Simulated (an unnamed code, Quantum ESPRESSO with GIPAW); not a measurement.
# KYP2O7: NMR parameters from first principles, part 2 of 2

Wanted: NMR shieldings and quadrupolar couplings for each site of KYP2O7.

Quantum ESPRESSO with GIPAW; PBEsol.

So far. Step 3 (Shieldings): In this run the largest span is that of O(3) (site symmetry m), with principal values 36.8, 49.8 and 213.1 ppm.

### 4. Field gradients

Level of this step: DFT, PBEsol, plane-wave PAW, default files, scalar-relativistic, field gradients (unnamed code).

17O and 39K have a quadrupole moment, which couples to the field gradient and broadens the lines. The gradient is a property of the ground-state density and needs no response; it is taken from a second code that counts the whole PAW charge. C_Q = eQV_zz/h, with Q = -0.02558 barn for 17O, 0.0603 barn for 39K.

This step: DFT, PBEsol, plane-wave PAW, default files (PAW set soft_2), scalar-relativistic, field gradients (unnamed code), on the same atoms.

input.yaml reads:

```yaml
crystal:
  lattice:
    - [2.8633770211, -4.5941474648, 0.0]
    - [2.8633770211, 4.5941474648, 0.0]
    - [0.0, 0.0, 12.13710099]
  atoms:
    - { symbol: "Y", position: [0.0, 0.0, 0.5] }
    - { symbol: "Y", position: [0.0, 0.0, 0.0] }
    - { symbol: K, position: [0.3041936054, 0.6958063946, 0.75] }
    - { symbol: K, position: [0.6958063946, 0.3041936054, 0.25] }
    - { symbol: P, position: [0.6426396553, 0.3573603447, 0.871324762] }
    - { symbol: P, position: [0.3573603447, 0.6426396553, 0.128675238] }
    - { symbol: P, position: [0.6426396553, 0.3573603447, 0.628675238] }
    - { symbol: P, position: [0.3573603447, 0.6426396553, 0.371324762] }
    - { symbol: O, position: [0.3284823535, 0.2281691603, 0.8754320664] }
    - { symbol: O, position: [0.2780064594, 0.7219935406, 0.25] }
    - { symbol: O, position: [0.2281691603, 0.3284823535, 0.1245679336] }
    - { symbol: O, position: [0.2281691603, 0.3284823535, 0.3754320664] }
    - { symbol: O, position: [0.7219935406, 0.2780064594, 0.75] }
    - { symbol: O, position: [0.7718308397, 0.6715176465, 0.6245679336] }
    - { symbol: O, position: [0.7698899696, 0.2301100304, 0.9507932546] }
    - { symbol: O, position: [0.2301100304, 0.7698899696, 0.0492067454] }
    - { symbol: O, position: [0.7718308397, 0.6715176465, 0.8754320664] }
    - { symbol: O, position: [0.2301100304, 0.7698899696, 0.4507932546] }
    - { symbol: O, position: [0.6715176465, 0.7718308397, 0.1245679336] }
    - { symbol: O, position: [0.6715176465, 0.7718308397, 0.3754320664] }
    - { symbol: O, position: [0.7698899696, 0.2301100304, 0.5492067454] }
    - { symbol: O, position: [0.3284823535, 0.2281691603, 0.6245679336] }
kpoints:
  mp_grid: { grid: [4, 4, 2] }
scf:
  occupations: { method: fixed }
hamiltonian:
  xc: pbesol
  pseudopotentials: { kind: paw, frozen_core: stored }
output:
  forces: false
  stress: false
  efg: { quadrupole_moments_barn: { K: 0.0603, O: -0.02558 } }
```

The run is started by

```sh
dft run input.yaml --threads 4 --pin off --max-ram 16384MiB --backend cpu --events-out ev --progress --plain --runs-dir out
```

The program printed:

```text
[... set-up, SCF cycles and energies left out ...]
--- PAW observables at the nuclei: V_zz in 10²¹ V/m², potentials from the cell's mean, atoms counted from 1 ---
  atom   1  Y  V_zz =    +3.258348   η = 0.6329   by run symmetry: allowed
  atom   2  Y  V_zz =    +3.258348   η = 0.6329   by run symmetry: allowed
  atom   3  K  V_zz =    +0.953708   η = 0.3391   by run symmetry: allowed   C_q = +1.3906 MHz
  atom   4  K  V_zz =    +0.953708   η = 0.3391   by run symmetry: allowed   C_q = +1.3906 MHz
  atom   5  P  V_zz =    +5.736557   η = 0.0469   by run symmetry: allowed
  atom   6  P  V_zz =    +5.736557   η = 0.0469   by run symmetry: allowed
  atom   7  P  V_zz =    +5.736557   η = 0.0469   by run symmetry: allowed
  atom   8  P  V_zz =    +5.736557   η = 0.0469   by run symmetry: allowed
  atom   9  O  V_zz =    +8.508033   η = 0.0315   by run symmetry: allowed   C_q = -5.2624 MHz
  atom  10  O  V_zz =   +12.270496   η = 0.4739   by run symmetry: allowed   C_q = -7.5896 MHz
  atom  11  O  V_zz =    +8.508033   η = 0.0315   by run symmetry: allowed   C_q = -5.2624 MHz
  atom  12  O  V_zz =    +8.508033   η = 0.0315   by run symmetry: allowed   C_q = -5.2624 MHz
  atom  13  O  V_zz =   +12.270496   η = 0.4739   by run symmetry: allowed   C_q = -7.5896 MHz
  atom  14  O  V_zz =    +8.508033   η = 0.0315   by run symmetry: allowed   C_q = -5.2624 MHz
  atom  15  O  V_zz =    +8.776689   η = 0.1690   by run symmetry: allowed   C_q = -5.4286 MHz
  atom  16  O  V_zz =    +8.776689   η = 0.1690   by run symmetry: allowed   C_q = -5.4286 MHz
  atom  17  O  V_zz =    +8.508033   η = 0.0315   by run symmetry: allowed   C_q = -5.2624 MHz
  atom  18  O  V_zz =    +8.776689   η = 0.1690   by run symmetry: allowed   C_q = -5.4286 MHz
  atom  19  O  V_zz =    +8.508033   η = 0.0315   by run symmetry: allowed   C_q = -5.2624 MHz
  atom  20  O  V_zz =    +8.508033   η = 0.0315   by run symmetry: allowed   C_q = -5.2624 MHz
  atom  21  O  V_zz =    +8.776689   η = 0.1690   by run symmetry: allowed   C_q = -5.4286 MHz
  atom  22  O  V_zz =    +8.508033   η = 0.0315   by run symmetry: allowed   C_q = -5.2624 MHz
[the lines on potentials at the nuclei are left out]
```

Run time: 7.3 s. Hardware: 4 threads of Arm Neoverse V1, shared host; peak memory 1.1 GiB.

Among nuclei of half-integer spin the second-order effect is largest for 39K on K (spin 3/2, C_Q 1.39 MHz): at 9.4 T it moves the centre of gravity of the MAS line by -144 ppm from δ_iso, and by a quarter of that at twice the field, by δ_Q = −(3/40)(C_Q/ν0)²(1 + η²/3)[I(I+1) − 3/4]/[I²(2I−1)²] × 10⁶ ppm with ν0 = 18.7 MHz.

### 5. NMR parameters by site

A shielding is counted from the bare nucleus and a shift from a reference compound, with the opposite sign. A fitted line does better than one reference, as its slope takes up part of the functional's error.

Shifts follow from reference lines fitted to measured solids with this functional and these files. 31P: δ = (270.4 − σ) / 1.153, zero at H3PO4 85%, fitted to 9 measured values, from AlPO4, BPO4, CaP2H6O9, CsH2PO4, GaPO4, Li3PO4, Na2PHO4 and NH4H2PO4, with a scatter of 1.1 ppm r.m.s., on σ without the shape term. Kinds of site that fitted badly were split off after the misses were seen, so the scatter is that of the points kept.

Covalently bonded atoms count as neighbours within 1.18 times the sum of their radii. Otherwise a cation's neighbours lie within 1.2 times its shortest bond (1.3 for large cations, each anion's radius taken off where they differ), and an anion's are the cations that count it.

```tsv
site	atom no.	atoms in cell	surroundings	bonds (Å)	δ_iso (ppm)	C_Q (MHz)	η_Q
Y	1	2	YO6	2.20 to 2.24	-	-	-
K	3	2	KO10	2.96 to 3.21	-	1.39	0.34
P	5	4	PO4, Q1	1.52 to 1.64	-21.0	-	-
O(1)	9	8	non-bridging on P; 4 neighbours	1.53 to 3.21	-	-5.26	0.03
O(2)	10	2	bridging P-O-P, 127°; 4 neighbours	1.64 to 2.96	-	-7.59	0.47
O(3)	15	4	non-bridging on P	1.52 to 2.20	-	-5.43	0.17
```

By surroundings the O shieldings are non-bridging on P: 99.9 to 103.3; bridging P-O-P: 108.0 ppm.

Simulated spectrum, 31P MAS at 60 kHz, 7.05 T (121.6 MHz), lines broadened by 1.2 ppm; rigid lattice, with dipolar and J couplings left out: a single narrow line at -21.0 ppm.

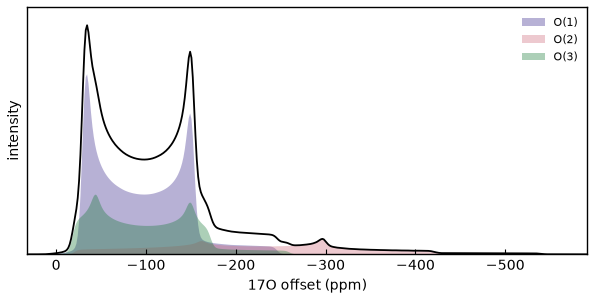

Simulated spectrum: 17O fast MAS, 7.05 T (40.7 MHz), central transition to second order, lines broadened by 7.5 ppm; the axis counts ppm from the isotropic position of O(2), as −Δσ; rigid lattice, with dipolar and J couplings and satellite transitions left out. Most prominent maxima (ppm: height): -34: 1.00, -149: 0.88.

### 6. Outcome

```
31P shift                        : -21.0 ppm
17O shielding without shape term : 99.9, 103.3, 108.0 ppm
17O size of C_Q                  : 5.43, 5.26, 7.59 MHz
89Y shielding without shape term : 2482.0 ppm
39K shielding without shape term : 1229.1 ppm
39K size of C_Q                  : 1.39 MHz
```

What this shows: 31P has one site (PO4, Q1), with isotropic shift -21.0 ppm. No sound run at another cutoff or mesh is at hand, so convergence rests on the f-sum rule and on experience with these files. The scalar-relativistic files are used with non-relativistic response operators, which weighs most on the heavy atoms' own shieldings. In PBE checks against another PAW code, field gradients made this way came out (cores as stored) 4 to 9 % larger on O (three silicas and corundum) and 6 % smaller on Al (corundum alone). This build of gipaw.x prints that it is not audited and that its numbers are no references by themselves. It also reports spline_ps as false although the input sets it; why was not traced. The field gradients use PAW files made for PBE. Without spin-orbit coupling, gradients at and beside the heavy atoms are unsure.

[Banner, clock, file and message-heading lines were taken out of the pw.x and gipaw.x logs.]

[Logs are printed without paths, hosts, clocks, repeated set-up lines and the standing remarks that a program may print on its own settings, such as how far it seeks lower states.]

[Hosts, paths, dates, database ids (printed as entryN), source tags and the programs' standing remarks are cut or masked in the printed files.]

[Where no reference line passes its bar on scatter, no shift is given, so a measured shift of this compound may stand uncompared.]

[This study's Quantum ESPRESSO runs used a patched development version (8.0dev).]
